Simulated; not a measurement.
# ZnS (F-43m): Rb_Zn, q = +1

How does the lattice of ZnS (F-43m) respond to Rb_Zn at charge +1, and which states lie at the filling edge? The model is a cell of 54 host atoms with 1 Zn taken out and 1 Rb put in.

Method: plane-wave PAW DFT, r2SCAN; relaxation and single points of a defect supercell at fixed charge in a uniform background.

### 1. Starting point

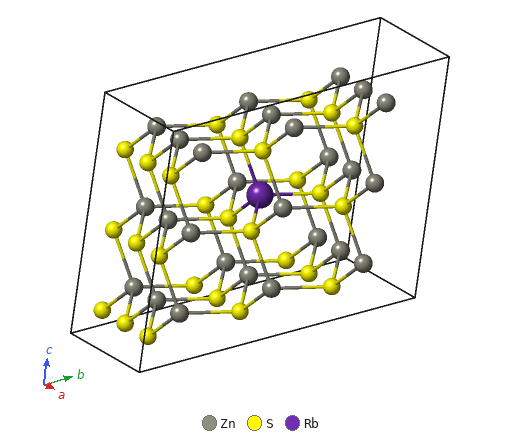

The starting structure, seen slightly off an axis (zinc grey, sulfur yellow, rubidium purple).

The cell holds 54 atoms: 26 Zn, 27 S and 1 Rb. Cell: a = 11.435 Å, b = 11.435 Å, c = 11.435 Å, α = 60.0°, β = 60.0°, γ = 60.0°. It derives from ZnS (space group F-43m). Nearest the centre at fractional (0.667, 0.333, 0.667): Rb47 at 0.00 Å, S22 at 2.33 Å, S40 at 2.33 Å, S24 at 2.33 Å, S28 at 2.33 Å, Zn43 at 3.81 Å, Zn35 at 3.81 Å, Zn11 at 3.81 Å. The cell carries charge +1.

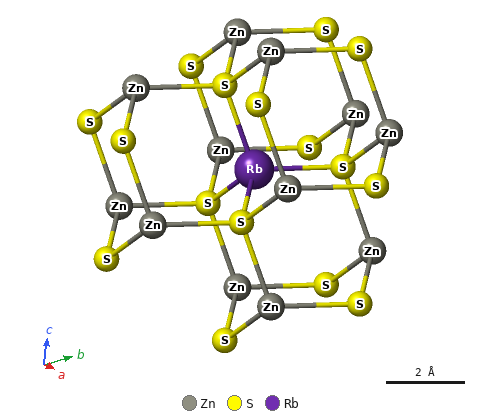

The atoms within 5 Å of the centre.

Screening for the image-charge correction: ε∞ = 6.09, ε0 = 9.21, computed on the host (DFPT, PBEsol, on the r2SCAN cell), and a cell off the functional's own equilibrium shifts the ionic part.

The cell's shortest repeat is 11.4 Å.

The run is spin-polarised, with the moment locked to 2 μB.

### 2. Geometry, r2SCAN

Random displacements of about 0.05 Å break the site symmetry at the start, so that the relaxation can reach a distorted minimum if there is one. Forces are taken at one point at (¼, ¼, ¼). The cell holds 1 electron fewer than the neutral one, with a uniform background that keeps it neutral on the whole. The moment is locked at 2 μB to get this spin state; other moments, where tried, are runs of their own.

qp1_M2.relax/input.yaml reads:

```yaml
crystal:
  lattice:
    - [0.0, 8.08548368, 8.08548368]
    - [8.08548368, 0.0, 8.08548368]
    - [8.08548368, 8.08548368, 0.0]
  atoms:
    - { symbol: Zn, position: [0.0, 0.0, 0.0] }
    - { symbol: S, position: [0.25, 0.25, 0.25] }
    - { symbol: Zn, position: [0.0, 0.0, 0.33333333] }
    - { symbol: S, position: [0.25, 0.25, 0.58333333] }
    - { symbol: Zn, position: [0.0, 0.0, 0.66666667] }
    - { symbol: S, position: [0.25, 0.25, 0.91666667] }
    - { symbol: Zn, position: [0.0, 0.33333333, 0.0] }
    - { symbol: S, position: [0.25, 0.58333333, 0.25] }
    - { symbol: Zn, position: [0.0, 0.33333333, 0.33333333] }
    - { symbol: S, position: [0.25, 0.58333333, 0.58333333] }
    - { symbol: Zn, position: [0.0, 0.33333333, 0.66666667] }
    - { symbol: S, position: [0.25, 0.58333333, 0.91666667] }
    - { symbol: Zn, position: [0.0, 0.66666667, 0.0] }
    - { symbol: S, position: [0.25, 0.91666667, 0.25] }
    - { symbol: Zn, position: [0.0, 0.66666667, 0.33333333] }
    - { symbol: S, position: [0.25, 0.91666667, 0.58333333] }
    - { symbol: Zn, position: [0.0, 0.66666667, 0.66666667] }
    - { symbol: S, position: [0.25, 0.91666667, 0.91666667] }
    - { symbol: Zn, position: [0.33333333, 0.0, 0.0] }
    - { symbol: S, position: [0.58333333, 0.25, 0.25] }
    - { symbol: Zn, position: [0.33333333, 0.0, 0.33333333] }
    - { symbol: S, position: [0.58333333, 0.25, 0.58333333] }
    - { symbol: Zn, position: [0.33333333, 0.0, 0.66666667] }
    - { symbol: S, position: [0.58333333, 0.25, 0.91666667] }
    - { symbol: Zn, position: [0.33333333, 0.33333333, 0.0] }
    - { symbol: S, position: [0.58333333, 0.58333333, 0.25] }
    - { symbol: Zn, position: [0.33333333, 0.33333333, 0.33333333] }
    - { symbol: S, position: [0.58333333, 0.58333333, 0.58333333] }
    - { symbol: Zn, position: [0.33333333, 0.33333333, 0.66666667] }
    - { symbol: S, position: [0.58333333, 0.58333333, 0.91666667] }
    - { symbol: Zn, position: [0.33333333, 0.66666667, 0.0] }
    - { symbol: S, position: [0.58333333, 0.91666667, 0.25] }
    - { symbol: Zn, position: [0.33333333, 0.66666667, 0.33333333] }
    - { symbol: S, position: [0.58333333, 0.91666667, 0.58333333] }
    - { symbol: Zn, position: [0.33333333, 0.66666667, 0.66666667] }
    - { symbol: S, position: [0.58333333, 0.91666667, 0.91666667] }
    - { symbol: Zn, position: [0.66666667, 0.0, 0.0] }
    - { symbol: S, position: [0.91666667, 0.25, 0.25] }
    - { symbol: Zn, position: [0.66666667, 0.0, 0.33333333] }
    - { symbol: S, position: [0.91666667, 0.25, 0.58333333] }
    - { symbol: Zn, position: [0.66666667, 0.0, 0.66666667] }
    - { symbol: S, position: [0.91666667, 0.25, 0.91666667] }
    - { symbol: Zn, position: [0.66666667, 0.33333333, 0.0] }
    - { symbol: S, position: [0.91666667, 0.58333333, 0.25] }
    - { symbol: Zn, position: [0.66666667, 0.33333333, 0.33333333] }
    - { symbol: S, position: [0.91666667, 0.58333333, 0.58333333] }
    - { symbol: Rb, position: [0.66666667, 0.33333333, 0.66666667] }
    - { symbol: S, position: [0.91666667, 0.58333333, 0.91666667] }
    - { symbol: Zn, position: [0.66666667, 0.66666667, 0.0] }
    - { symbol: S, position: [0.91666667, 0.91666667, 0.25] }
    - { symbol: Zn, position: [0.66666667, 0.66666667, 0.33333333] }
    - { symbol: S, position: [0.91666667, 0.91666667, 0.58333333] }
    - { symbol: Zn, position: [0.66666667, 0.66666667, 0.66666667] }
    - { symbol: S, position: [0.91666667, 0.91666667, 0.91666667] }
  host:
    repeats: [3, 3, 3]
    atoms:
      - { symbol: Zn, position: [0.0, 0.0, 0.0] }
      - { symbol: S, position: [0.75, 0.75, 0.75] }
total_charge: 1
basis:
  ecutwfc: 500
  xc_grid: 2
hamiltonian:
  xc: r2scan
  pseudopotentials: { kind: paw, paw: { folder: soft_1 } }
kpoints:
  mp_grid: { grid: [1, 1, 1], shift: [0.25, 0.25, 0.25] }
magnetization:
  spin_polarized: true
  initial_magnetization: 2
  spin_locking: { lock_magnetization: hard }
scf:
  occupations: { method: fixed }
  max_iter: 100
output:
  forces: true
  charged_corrections:
    epsilon: 6.09
    static_epsilon: 9.21
    defect_position: [0.666667, 0.333333, 0.666667]
relax:
  f_tol: 0.02
  max_steps: 80
  random_displacement: { amplitude: 0.05, seed: 7594 }
checkpoint:
  write: "../qp1_M2.relax.run"
  compress: false
  write_wavefunctions: true
  write_every: 100000
```

Command:

```sh
$ dft run input.yaml --threads 4 --pin off --max-ram 15073MiB --backend cpu --events-out ev --progress --plain --runs-dir out
```

Numbers of over 12 decimals in the logs are rounded to 6 here.

Output:

```text
[... repeated set-up lines and file paths are left out, and long positions are rounded to six places ...]
Warning: This run holds its total moment fixed (magnetization.spin_locking.lock_magnetization: hard) and mixes its density by anderson or broyden (scf.mixing.algorithm, typed or taken by auto). [...]
Engine: dft, aarch64-unknown-linux-gnu
Pseudopotentials: kind: paw
Pseudopotential: Zn, paw, valence charge 12, recommended cutoff 500 eV (meta_gga), soft_1/Zn.paw
Pseudopotential: S, paw, valence charge 6, recommended cutoff 500 eV (meta_gga), soft_1/S.paw
Pseudopotential: Rb, paw, valence charge 9, recommended cutoff 500 eV (meta_gga), soft_1/Rb.paw
Functional definition: r2SCAN
  parameter k0 = 0.174
  parameter k1 = 0.065
  parameter a1 = 4.9479
  exchange = r2scan_x(k0 = k0, k1 = k1, a1 = a1)
  correlation = r2scan_c
Crystal: 54 atoms, lattice volume = 1057.178 Å³
Basis set: ecut = 500 eV, 26813 PW (Γ), exchange–correlation on 180×180×180 points (8 copies of the dense FFT grid, shifted against one another)
Bands: 296, of which v1, the nominal top of the filled ones, is band 241 counted from 1 (240 counted from 0)
Symmetry: 1 space group operations
k-points: 1
Non-local potential: Zn, projectors of the file, l = 0: 2, l = 1: 2, l = 2: 3, l = 3: 1
Non-local potential: S, projectors of the file, l = 0: 2, l = 1: 2, l = 2: 1
Non-local potential: Rb, projectors of the file, l = 0: 3, l = 1: 2, l = 2: 2
PAW form: soft (Blöchl's): semilocal exchange-correlation on the pseudo side does not see the compensation charge
PAW frozen core: Zn, regenerated for the run's functional (the file was generated under x = pbe(κ = 0.804, μ = 0.219515), c = pbe(β = 0.066725))
PAW frozen core: S, regenerated for the run's functional (the file was generated under x = pbe(κ = 0.804, μ = 0.219515), c = pbe(β = 0.066725))
PAW frozen core: Rb, regenerated for the run's functional (the file was generated under x = pbe(κ = 0.804, μ = 0.219515), c = pbe(β = 0.066725))
PAW one-centre angular grid: Zn, 590 points (default); XC on 160 Gauss nodes
PAW one-centre angular grid: S, 302 points (default); XC on 160 Gauss nodes
PAW one-centre angular grid: Rb, 302 points (default); XC on 160 Gauss nodes
Initial density: superposition of atomic densities (chi_scale 0.1, normalization cell, long waves kept (reshape's long-wave potential 0.08 eV rms))
Starting moments: Σ|m| = 2 μB on 54 of 54 sites
Initial wavefunctions: pseudopotential atomic-orbital guess
Functional: x = r2scan, c = r2scan; τ floored in thin density (d = 2e-4 eV/Å³)
SCF iter   1: F=—  HF=-114256.138827 eV  |F-HF|=—  |Δ(HF+E_count)|=         —  Δρ=3.15e-2 (↑2.88e-2 ↓3.15e-2)  dr2=3.33e1  dr2_τ=1.59e-1  dr2_m=5.98e-2  M=2.000 μB ∫|m|=2.038 μB  β_m=1.20  ethr=3.10e-3  ⟨swp⟩=5.0  Hψ=2168  notcnv=0  defer=104
preconditioner: auto → Resta (q_TF=auto, 2.394 Å⁻¹)  ε∞=5.4  [insulator: Δε(μ)=0.382 eV  Ē_g=11.916 eV  n_scr=258 (ndim 8)  ℏωp=25.0 eV  f_vac=0.000  ε∞_Penn≈5.4]
spin=Collinear: Resta preconditioning applied to the charge; magnetization (m = ρ↑ − ρ↓) channel mixes plain (no charge-response kernel on spin).
SCF iter   2: F=—  HF=-114251.636876 eV  |F-HF|=—  |Δ(HF+E_count)|=    4.50e0  Δρ=1.73e-2 (↑1.73e-2 ↓1.65e-2)  dr2=1.39e1  dr2_τ=1.48e-2  dr2_m=3.83e-3  M=2.000 μB ∫|m|=2.219 μB  β_m=1.20  ethr=3.10e-3  ⟨swp⟩=2.0  Hψ=999  notcnv=0  defer=105  κ⁻¹=1.0e0(r=1)
SCF iter   3: F=—  HF=-114250.269037 eV  |F-HF|=—  |Δ(HF+E_count)|=    1.37e0  Δρ=9.91e-3 (↑5.60e-3 ↓9.91e-3)  dr2=2.69e0  dr2_τ=3.00e-2  dr2_m=1.93e-1  M=2.000 μB ∫|m|=2.459 μB  β_m=1.20  ethr=2.89e-3  ⟨swp⟩=3.0  Hψ=1266  notcnv=0  defer=105  κ⁻¹=8.0e-2(r=2)
SCF iter   4: F=—  HF=-114250.358498 eV  |F-HF|=—  |Δ(HF+E_count)|=   8.95e-2  Δρ=7.13e-3 (↑4.97e-3 ↓7.13e-3)  dr2=2.03e0  dr2_τ=7.69e-3  dr2_m=3.44e-2  M=2.000 μB ∫|m|=2.317 μB  β_m=1.20  ethr=5.58e-4  ⟨swp⟩=2.0  Hψ=1056  notcnv=0  defer=106  κ⁻¹=6.0e-3(r=3)
SCF iter   5: F=—  HF=-114250.213571 eV  |F-HF|=—  |Δ(HF+E_count)|=   1.45e-1  Δρ=3.07e-3 (↑3.02e-3 ↓3.07e-3)  dr2=3.83e-1  dr2_τ=1.56e-3  dr2_m=9.62e-3  M=2.000 μB ∫|m|=2.196 μB  β_m=1.20  ethr=4.21e-4  ⟨swp⟩=2.5  Hψ=1054  notcnv=0  defer=106  κ⁻¹=3.8e-3(r=4)
SCF iter   6: F=—  HF=-114250.309785 eV  |F-HF|=—  |Δ(HF+E_count)|=   9.62e-2  Δρ=5.23e-3 (↑1.39e-3 ↓5.23e-3)  dr2=8.94e-1  dr2_τ=7.11e-3  dr2_m=6.25e-2  M=2.000 μB ∫|m|=2.240 μB  β_m=1.20  ethr=7.95e-5  ⟨swp⟩=3.5  Hψ=981  notcnv=0  defer=106  κ⁻¹=3.3e-3(r=5)
SCF iter   7: F=—  HF=-114250.310678 eV  |F-HF|=—  |Δ(HF+E_count)|=   8.93e-4  Δρ=4.71e-3 (↑1.35e-3 ↓4.71e-3)  dr2=7.53e-1  dr2_τ=5.36e-3  dr2_m=4.65e-2  M=2.000 μB ∫|m|=2.231 μB  β_m=1.20  ethr=7.95e-5  ⟨swp⟩=2.0  Hψ=575  notcnv=0  defer=106  κ⁻¹=1.5e-4(r=6)
SCF iter   8: F=—  HF=-114250.309541 eV  |F-HF|=—  |Δ(HF+E_count)|=   1.14e-3  Δρ=4.35e-3 (↑1.22e-3 ↓4.35e-3)  dr2=6.58e-1  dr2_τ=4.79e-3  dr2_m=4.27e-2  M=2.000 μB ∫|m|=2.234 μB  β_m=1.20  ethr=7.95e-5  ⟨swp⟩=2.5  Hψ=951  notcnv=0  defer=106  κ⁻¹=1.5e-4(r=7)
SCF iter   9: F=—  HF=-114250.288507 eV  |F-HF|=—  |Δ(HF+E_count)|=   2.10e-2  Δρ=2.11e-3 (↑8.39e-4 ↓2.11e-3)  dr2=1.24e-1  dr2_τ=1.23e-3  dr2_m=1.01e-2  M=2.000 μB ∫|m|=2.215 μB  β_m=1.20  ethr=7.95e-5  ⟨swp⟩=3.0  Hψ=1061  notcnv=0  defer=106  κ⁻¹=1.4e-4(r=8)
SCF iter  10: F=—  HF=-114250.300310 eV  |F-HF|=—  |Δ(HF+E_count)|=   1.18e-2  Δρ=3.22e-3 (↑5.86e-4 ↓3.22e-3)  dr2=2.86e-1  dr2_τ=2.45e-3  dr2_m=2.48e-2  M=2.000 μB ∫|m|=2.214 μB  β_m=1.20  ethr=2.57e-5  ⟨swp⟩=3.0  Hψ=982  notcnv=0  defer=106  κ⁻¹=1.9e-4(r=8)
SCF iter  11: F=—  HF=-114250.294869 eV  |F-HF|=—  |Δ(HF+E_count)|=   5.44e-3  Δρ=2.36e-3 (↑4.56e-4 ↓2.36e-3)  dr2=1.55e-1  dr2_τ=1.40e-3  dr2_m=1.35e-2  M=2.000 μB ∫|m|=2.205 μB  β_m=1.20  ethr=2.57e-5  ⟨swp⟩=2.5  Hψ=953  notcnv=0  defer=106  κ⁻¹=4.0e-4(r=8)
SCF iter  12: F=—  HF=-114250.291982 eV  |F-HF|=—  |Δ(HF+E_count)|=   2.89e-3  Δρ=1.16e-3 (↑3.79e-4 ↓1.16e-3)  dr2=3.75e-2  dr2_τ=3.24e-4  dr2_m=3.11e-3  M=2.000 μB ∫|m|=2.203 μB  β_m=1.20  ethr=2.57e-5  ⟨swp⟩=3.0  Hψ=1058  notcnv=0  defer=106  κ⁻¹=2.7e-4(r=8)
SCF iter  13: F=—  HF=-114250.291693 eV  |F-HF|=—  |Δ(HF+E_count)|=   2.88e-4  Δρ=1.04e-3 (↑3.61e-4 ↓1.04e-3)  dr2=2.89e-2  dr2_τ=2.31e-4  dr2_m=2.39e-3  M=2.000 μB ∫|m|=2.203 μB  β_m=1.20  ethr=7.79e-6  ⟨swp⟩=2.0  Hψ=948  notcnv=0  defer=106  κ⁻¹=1.6e-4(r=8)
SCF iter  14: F=—  HF=-114250.291071 eV  |F-HF|=—  |Δ(HF+E_count)|=   6.22e-4  Δρ=4.10e-4 (↑1.13e-4 ↓4.10e-4)  dr2=4.89e-3  dr2_τ=4.04e-5  dr2_m=3.81e-4  M=2.000 μB ∫|m|=2.204 μB  β_m=1.20  ethr=6.00e-6  ⟨swp⟩=2.5  Hψ=983  notcnv=0  defer=106  κ⁻¹=1.1e-4(r=8)
[...]
SCF iter   4: F=—  HF=-114256.073889 eV  |F-HF|=—  |Δ(HF+E_count)|=   3.66e-5  Δρ=2.14e-5 (↑1.81e-5 ↓2.14e-5)  dr2=2.54e-5  dr2_τ=5.77e-8  dr2_m=2.14e-7  M=2.000 μB ∫|m|=2.257 μB  β_m=1.20  ethr=3.11e-8  ⟨swp⟩=2.0  Hψ=921  notcnv=0  defer=101  κ⁻¹=1.1e-3(r=3)
SCF iter   5: F=—  HF=-114256.074537 eV  |F-HF|=—  |Δ(HF+E_count)|=   6.48e-4  Δρ=1.52e-5 (↑1.52e-5 ↓1.49e-5)  dr2=1.23e-5  dr2_τ=2.68e-8  dr2_m=1.74e-8  M=2.000 μB ∫|m|=2.257 μB  β_m=1.20  ethr=5.28e-9  ⟨swp⟩=2.0  Hψ=938  notcnv=0  defer=101  κ⁻¹=1.1e-3(r=4)
SCF iter   6: F=—  HF=-114256.074539 eV  |F-HF|=—  |Δ(HF+E_count)|=   1.75e-6  Δρ=1.05e-5 (↑4.35e-6 ↓1.05e-5)  dr2=4.19e-6  dr2_τ=3.50e-8  dr2_m=2.25e-7  M=2.000 μB ∫|m|=2.257 μB  β_m=1.20  ethr=2.55e-9  ⟨swp⟩=2.0  Hψ=948  notcnv=0  defer=101  κ⁻¹=2.7e-4(r=5)
SCF iter   7: F=—  HF=-114256.074539 eV  |F-HF|=—  |Δ(HF+E_count)|=  2.91e-10  Δρ=6.41e-6 (↑4.46e-6 ↓6.41e-6)  dr2=2.31e-6  dr2_τ=8.18e-9  dr2_m=3.98e-8  M=2.000 μB ∫|m|=2.257 μB  β_m=1.20  ethr=8.69e-10  ⟨swp⟩=2.0  Hψ=942  notcnv=0  defer=101  κ⁻¹=8.7e-5(r=6)
SCF iter   8: F=—  HF=-114256.074538 eV  |F-HF|=—  |Δ(HF+E_count)|=   1.75e-7  Δρ=2.05e-6 (↑1.60e-6 ↓2.05e-6)  dr2=1.69e-7  dr2_τ=1.73e-9  dr2_m=9.12e-9  M=2.000 μB ∫|m|=2.257 μB  β_m=1.20  ethr=4.78e-10  ⟨swp⟩=2.0  Hψ=969  notcnv=0  defer=101  κ⁻¹=2.4e-5(r=7)
SCF iter   9: F=-114256.074538 eV  HF=-114256.074538 eV  |F-HF|=1.53e-8  |Δ(HF+E_count)|=   2.49e-8  Δρ=1.19e-6 (↑1.19e-6 ↓1.18e-6)  dr2=6.21e-8  dr2_τ=2.33e-10  dr2_m=2.33e-10  M=2.000 μB ∫|m|=2.257 μB  ethr=2.07e-11  ⟨swp⟩=4.0  Hψ=2038  notcnv=0
SCF 11 converged in 9 iterations: F = -114256.074538 eV  dr2 = 6.21e-8
relax step  11: F+E_penalty+E_count = -114256.07453841 eV  Δ(F+E_penalty+E_count) = -2.541e-4 eV  max|allowed force component| = 1.293e-2 eV/Å  Δτ_max = 0.0075 Å  (9 SCF iters, accepted)
NSCF: frozen V_eff on 1 k-points
the band table was solved once a step of the walk had ended and its energy, with any forces and stress, was formed, with the checks that follow a solve (2654 applications of the Hamiltonian). They found nothing against the state; [...]
iter 1 solved again at ethr=1.29e-11 eV; its pass at ethr=3.10e-3 eV (dr2=6.22e-8 eV) is discarded
SCF iter   1: F=—  HF=-114256.074538 eV  |F-HF|=—  |Δ(HF+E_count)|=         —  Δρ=1.19e-6 (↑1.19e-6 ↓1.18e-6)  dr2=6.22e-8  dr2_τ=2.34e-10  dr2_m=2.33e-10  M=2.000 μB ∫|m|=2.257 μB  β_m=1.20  ethr=1.29e-11  ⟨swp⟩=1.0  Hψ=1648  notcnv=0
SCF iter   2: F=-114256.074538 eV  HF=-114256.074538 eV  |F-HF|=1.10e-8  |Δ(HF+E_count)|=   1.21e-8  Δρ=9.03e-7 (↑9.00e-7 ↓9.03e-7)  dr2=3.80e-8  dr2_τ=1.35e-10  dr2_m=2.91e-11  M=2.000 μB ∫|m|=2.257 μB  ethr=1.29e-11  ⟨swp⟩=3.0  Hψ=1510  notcnv=0
SCF 12 converged in 2 iterations: F = -114256.074538 eV  dr2 = 3.80e-8
NSCF: frozen V_eff on 1 k-points
the band table was solved once a step of the walk had ended and its energy, with any forces and stress, was formed, with the checks that follow a solve (1814 applications of the Hamiltonian). They found nothing against the state; [...]
SCF converged after 2 iterations
Stability not checked: this state was not tested for a lower state beside it, because the mixer in use, unlike msr1, does not test its closes by its own steps (another_mixer; see scf.mixing.algorithm and scf.lower_state_search)
Magnetization: 2.0000 μB (242.0000 up, 240.0000 down)
Absolute magnetization: 2.2639 μB (∫|ρ↑−ρ↓|, with the PAW one-centre terms)
Spin contamination: 0.0077 ħ² per cell (⟨S²⟩ above its minimum at these occupations)
Per-site moments (μB) at R_I (Å): [(0.000706735, 0.961863), (0.121157, 0.962843), (0.000403416, 0.961706), [... 51 left out ...]
Free energy (F): -114256.074538 eV
Harris-Foulkes:  -114256.074538 eV  (|F-HF|=1.10e-8)
Internal energy: -114256.074538 eV  (E = F + TS)
E sigma→0 (E₀):  -114256.074538 eV
Fermi energy:    5.680207 (↑ 5.680207, ↓ 5.563692) eV
--- Per-component energies (eV) ---
  E_band       = -54.177474
  E_kinetic    = 6843.146430
  E_local      = -59976.649126  (includes V_loc(G=0)·N_el)
  E_nonlocal   = 22594.273761
  E_hartree    = 22913.690866
  E_xc         = -4201.677785
  E_vxc        = -3878.653871  (∫ρ·V_xc dr)
  E_paw        = -69119.747664  (= ΣΔE_a)
  E_vpaw       = -11652.267305  (= ΣTr[D̂ρ^β])
  E_aug_tail   = 0.001858  (compensation charges beyond the density's cutoff)
  E_vtau       = 188.588731  (kinetic-family band-sum trace: ∫τ·v_τ [+ j·A + Jᵃ·Aᵃ] dr)
  E_ewald      = -33301.254211
  E_core_change = -7.858668  (= ΣΔE_core)
  E_smearing   = -0.000000  (= −TS)
  E_closure    = 0.000000  (closes the sum)
  E_deformation_potential = 12.150061  (in the stress; not in F)
  Σ components = -114256.074538   (vs F -114256.074538, Δ=0.00e0)
--- Forces (eV/Å), atoms counted from 1 ---
  atom   1  Zn     0.00087929    -0.00115231     0.00020807
  atom   2  S      0.00205135    -0.01054641     0.00029631
  [... 8 atoms left out ...]
  atom  11  Zn     0.00446570    -0.00064641    -0.00299564
  [... 10 atoms left out ...]
  atom  22  S      0.00097144     0.00242406     0.00206643
  [... 1 atom left out ...]
  atom  24  S     -0.00085737     0.00416096     0.00500157
  atom  25  Zn    -0.00098480     0.00043969     0.00038800
  [... 2 atoms left out ...]
  atom  28  S     -0.00379826     0.00841372    -0.00008609
  [... 6 atoms left out ...]
  atom  35  Zn     0.00015571    -0.00001577    -0.00107134
  [... 4 atoms left out ...]
  atom  40  S      0.00483136     0.00303272     0.00005150
  [... 2 atoms left out ...]
  atom  43  Zn    -0.00182461     0.00083111     0.00537189
  [... 3 atoms left out ...]
  atom  47  Rb     0.00390042     0.00372377     0.00359711
  [... 5 atoms left out ...]
  atom  53  Zn     0.00097893     0.00640070     0.00197503
  [... 1 atom left out ...]
  max |Σ_I F_I| component: 4.77e-4 eV/Å
--- Charged-cell corrections in eV (Makov–Payne, q = +1.000 e, ε = 9.210) ---
  F (periodic)     = -114256.074538  (uncorrected; the corrections below are reported, never added to it)
  E_corr1          = +0.221642  (monopole, q²α_M/2εL)
  F Makov-Payne    = -114255.852896  (F + E_corr1; no measured alignment; for a localised charge, not one spread in a band: unchecked)
  no potential alignment in this run, which stands beside a crystal: run the host's input off dft write-host-input, and read the two finished runs by dft place-levels (neither reads a slab, a wire or a sheet, whose cell leaves a vacuum)
--- Band table (eV) ---
  k-point 0 ↑: bands = ["-20.5576", "-8.0842", "-7.6730", "-7.6251", [... 288 left out ...] "12.9796", "12.9803", "13.1599", "13.1615"]
  k-point 0 ↓: bands = ["-20.5105", "-7.9787", "-7.5992", "-7.4170", [... 288 left out ...] "12.9971", "12.9978", "13.1794", "13.1795"]
--- Relaxed structure (11 steps of the walk, 11 accepted, 0 SCFs on fresh bases) ---
  F+E_penalty+E_count = -114256.07453841 eV   max|allowed force component| = 1.293e-2 eV/Å
  atoms:
    - { symbol: Zn, position: [-0.001177, -0.003421, -0.001370] }
    - { symbol: S, position: [0.252430, 0.247597, 0.251940] }
    [... 8 atoms left out ...]
    - { symbol: Zn, position: [0.019540, 0.328213, 0.662169] }
    [... 10 atoms left out ...]
    - { symbol: S, position: [0.589693, 0.255306, 0.589457] }
    [... 1 atom left out ...]
    - { symbol: S, position: [0.554996, 0.221661, 0.989384] }
    - { symbol: Zn, position: [0.320249, 0.332387, 0.002418] }
    [... 2 atoms left out ...]
    - { symbol: S, position: [0.555287, 0.654990, 0.555696] }
    [... 6 atoms left out ...]
    - { symbol: Zn, position: [0.320496, 0.668186, 0.666431] }
    [... 4 atoms left out ...]
    - { symbol: S, position: [0.990433, 0.221083, 0.554767] }
    [... 2 atoms left out ...]
    - { symbol: Zn, position: [0.662276, 0.328336, 0.019076] }
    [... 3 atoms left out ...]
    - { symbol: Rb, position: [0.698321, 0.362753, 0.697220] }
    [... 5 atoms left out ...]
    - { symbol: Zn, position: [0.662401, 0.684728, 0.662408] }
    [... 1 atom left out ...]
```

It took 15 min on 4 threads of Arm Neoverse V1, shared host; peak memory 4.9 GiB; 60 min of CPU time.

(Continued in part 2 of 2.)

[Logs are printed without paths, hosts, clocks, repeated set-up lines and the standing remarks that a program may print on its own settings, such as how far it seeks lower states.]

[Hosts, paths, dates, database ids (printed as entryN), source tags and the programs' standing remarks are cut or masked in the printed files.]

[A defect's name tells the site on which it was built; relaxed atoms can leave that site.]

[For some hosts the program warned that the k-mesh of the response run may be too coarse for force constants and the static dielectric constant; such warnings are not shown here.]
